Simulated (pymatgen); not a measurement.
# KV₄O₈: X-ray and neutron lines compared

KV₄O₈ in the tetragonal space group I4/m; a = 9.963 Å and c = 2.916 Å. Both patterns were computed from this one structure by kinematic theory, for Cu Kα radiation (1.5418 Å) and neutrons of 1.909 Å (nuclear scattering alone). The axis d doesn’t depend on the wavelength, so lines of the same planes stand at the same place.

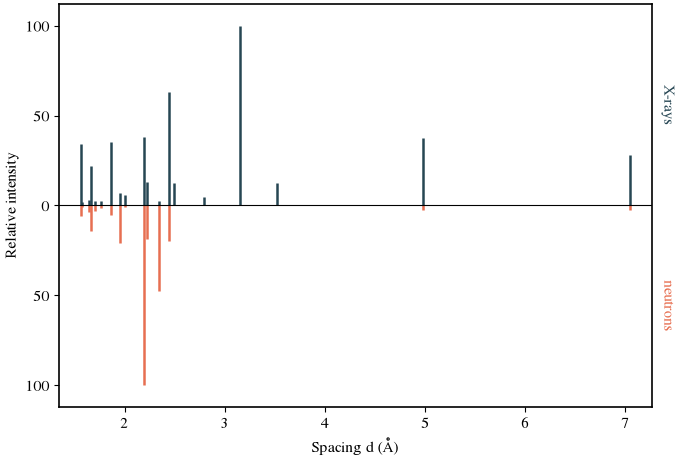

In the range that both cover, (130) (d = 3.151 Å) is the strongest line with X-rays and (301) (d = 2.191 Å) with neutrons. (301) goes from 38 % with X-rays to 100 % with neutrons. (121) goes from 63 % with X-rays to 20 % with neutrons. X-rays scatter from electrons, so V with 23 of them outweighs O with 8, and the atoms' scattering falls off towards small d. Neutrons scatter from nuclei, without such a fall-off, and with scattering lengths that have nothing to do with the number of electrons: −0.4 fm for V, 3.7 fm for K and 5.8 fm for O. The negative sign of V means a phase opposite to that of the other nuclei. The X-ray pattern was computed with B factors of 1.0 to 1.2 Å², the neutron pattern with the atoms at rest. Both patterns are scaled to their strongest line in the range shown; lines under about 1 % are missing.

Wall times of the underlying runs (pymatgen, KV4O8), all on 1 thread of Arm Neoverse V2, shared host:

| run | wall time |
| --- | --- |
| X-ray powder pattern | 1.3 s |
| neutron powder pattern | 1.2 s |
